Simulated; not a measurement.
# Phonon branches of AlAs

AlAs, cubic, space group F4̄3m (No. 216); a = 5.629 Å. The plot shows phonons computed with LDA from displaced atoms in supercells that cover a 6 × 6 × 6 mesh of wavevectors (a plane-wave cutoff of 420 eV and 6 × 6 × 6 k-points for the unit cell), at the computed lattice constants. Acoustic and optical branches have colours of their own. The density of states is smoothed a little.

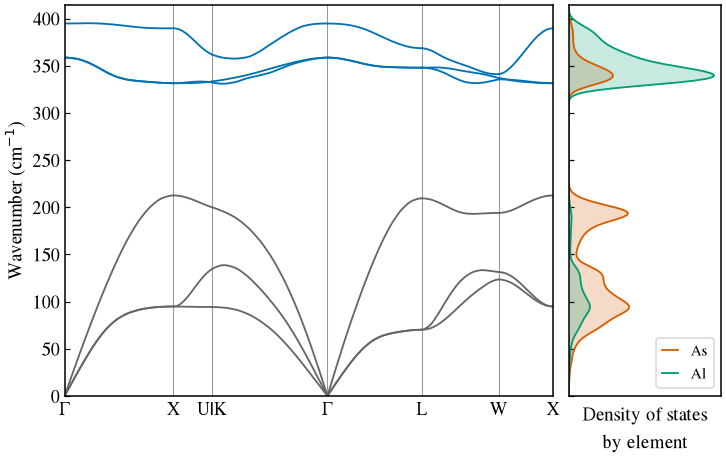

## Questions

1. What is the highest frequency on the path, in cm⁻¹ and in meV?
2. What do the slopes of the acoustic branches at Γ tell?
3. Which of the acoustic branches coincide along a line from Γ?
4. What is the widest gap in the spectrum on these lines?

## Answers

1. 395 cm⁻¹, which is 49.0 meV.
2. The slopes of the acoustic branches next to Γ give speeds of sound towards X of 3.5 km/s for the two transverse waves and 5.5 km/s for the longitudinal one.
3. Along Γ–X, for example, the two lowest branches coincide: they are the transverse acoustic pair, which reaches 94.8 cm⁻¹ at X.
4. It runs from 212 to 331 cm⁻¹, with three branches below it.

As has most of the kinetic energy under the gap (about 80 %), Al over it (about 80 %). The LO–TO splitting is included. It puts the highest mode at Γ, approached from X, at 395 cm⁻¹; without it all modes there would lie at 359 cm⁻¹ or below.

The run (finite-displacement phonons and thermal conductivity, LDA, AlAs, 2 atoms in the unit cell, k-mesh 6×6×6, cutoff 420 eV, q-mesh 6×6×6, third-order supercell 3×3×3, dense mesh 19×19×19) took 57 min on 8 threads of Arm Neoverse V1, shared host.
